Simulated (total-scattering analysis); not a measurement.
# Who sits next to whom in liquid Mo₀.₅₇Cr₀.₄₃?

432 atoms of liquid Mo₀.₅₇Cr₀.₄₃ at 3840 K were simulated by classical molecular dynamics, 2NN MEAM potential (Wang, Kwon, Kim and Lee, npj Comput. Mater. 9, 60 (2023)). The density is 7.49 g/cm³. All curves are averages over 5.2 ps.

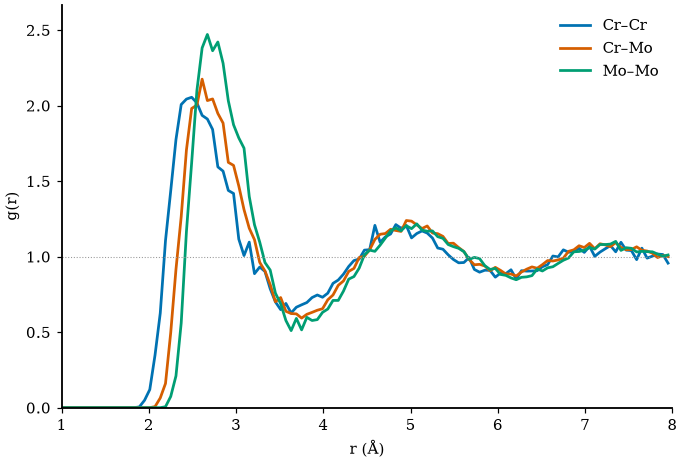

The Cr–Cr curve has its first peak at 2.46 Å and its first minimum at 3.62 Å. Counting up to there gives 4.89 Cr atoms around each Cr. g(r) doesn't fall to zero there (it stays at 0.66), so the count depends somewhat on where the shell is taken to end. Far out g(r) tends to 1, the average density: there is no long-range order. Where g is still large at the end of a shell, the count depends much on where that end is set.

| pair a–b | first peak (Å) | end of the first shell (Å) | g there | b around a | a around b |
| --- | --- | --- | --- | --- | --- |
| Cr–Cr | 2.46 | 3.62 | 0.66 | 4.89 | 4.89 |
| Cr–Mo | 2.60 | 3.76 | 0.61 | 7.08 | 5.25 |
| Mo–Mo | 2.68 | 3.70 | 0.55 | 7.24 | 7.24 |

Measured cost: 3 min on 1 thread of Intel Xeon Platinum 8259CL at 2.50GHz (Skylake/Cascade Lake), shared host (LAMMPS, dynamics of 29500 steps in all, Cr23Mo31, 432 atoms).
